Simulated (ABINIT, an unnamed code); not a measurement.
Two runs on KHF2 (I4/mcm).

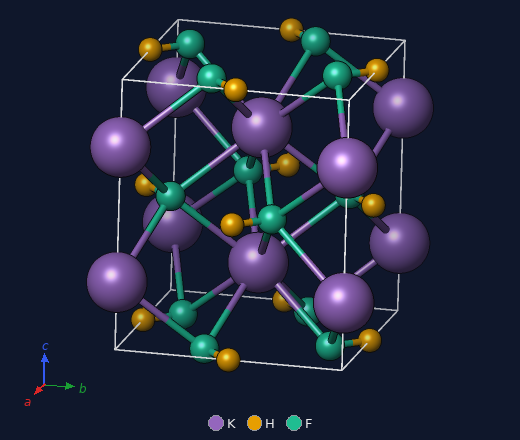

The structure (potassium purple, hydrogen orange, fluorine teal). Some periodic images of atoms are drawn too.

The structure is tetragonal, space group I4/mcm (No. 140). Conventional cell: a = 5.670 Å, b = 5.670 Å, c = 6.810 Å, α = 90.00°, β = 90.00°, γ = 90.00°. Nearest to K lie 8 F at 2.77 Å. Nearest to H lie 2 F at 1.13 Å. Nearest to F lie 1 H at 1.13 Å and 4 K at 2.77 Å. Farther neighbours and most contacts between anions are not listed.

```xyz
8
Lattice="-2.8350 2.8350 3.4050 2.8350 -2.8350 3.4050 2.8350 2.8350 -3.4050" Properties=species:S:1:pos:R:3 pbc="T T T"
K     0.0000    0.0000    1.7025
K     0.0000    0.0000    5.1075
H     0.0000    2.8350    0.0000
H     2.8350    0.0000    0.0000
F     0.7983    3.6333    0.0000
F     2.0367    0.7983    0.0000
F     2.0367   -0.7983    3.4050
F     0.7983    2.0367    3.4050
```

The cell and positions come from the Crystallography Open Database and are kept as given unless a step says otherwise.

The first (ABINIT, G0W0 on PBEsol, norm-conserving files, 2×2×2 mesh, 96 bands, screening to 114.3 eV, Godby-Needs plasmon pole) moved the gap on the mesh from 7.02 eV to 10.93 eV.

Q: What gap does the second give (ABINIT, G0W0 on PBEsol, norm-conserving files, 2×2×2 mesh, 96 bands, screening to 114.3 eV, Engel-Farid plasmon pole)?

10.90 eV, that is −0.03 eV from the first. These two treatments agree here; that need not hold for other pole counts or grids.

In the G0W0 run levels were corrected at 2 k points alone, so a gap called «on the mesh» is the least over those, and an edge elsewhere would be missed.

The 2×2×2 mesh is coarse for this cell, which bears on the long-range parts of exchange and screening.

Wall times in the study that this comes from, which may hold more runs than are used here (ABINIT, PBEsol, KHF2, 8 atoms, cutoff 36 Ha), all on 4 MPI ranks of Intel Xeon Platinum 8488C (Sapphire Rapids), shared host:

| run | k-mesh | bands | screening cutoff | frequencies | runs | wall time |
| --- | --- | --- | --- | --- | --- | --- |
| SCF | 6×6×6 | – | – | – | 1 | 99 s |
| states at fixed density | 2×2×2 | 221 | – | – | 1 | 86 s |
| screening | 2×2×2 | 96 | 4.2 Ha | plasmon pole | 1 | 23 s |
| G0W0 self-energy | 2×2×2 | 96 | 4.2 Ha | plasmon pole | 2 | 6.2 to 8.3 s each |

Each time is that of one step. Some steps read the files of earlier runs, which need not all be listed here.

[Paths, hosts, dates, memory and timing lines, banners, echoed tables and standing remarks are left out of the program output.]

[Logs are printed without paths, hosts, clocks, repeated set-up lines and the standing remarks that a program may print on its own settings, such as how far it seeks lower states.]

[Runs of the session that timed out or met a known fault of the program may be left out.]

[Hosts, paths, dates, database ids (printed as entryN), source tags and the programs' standing remarks are cut or masked in the printed files.]

[G0W0 gaps are taken among the corrected bands and points alone; a level outside them can change the order at an edge.]

[Where the unnamed code stands beside ABINIT at settings called matched, ABINIT's density can come from a denser mesh and the files from another edition; pairs whose starting gaps differed by over 0.03 eV were left out, so agreement reads better than it is.]
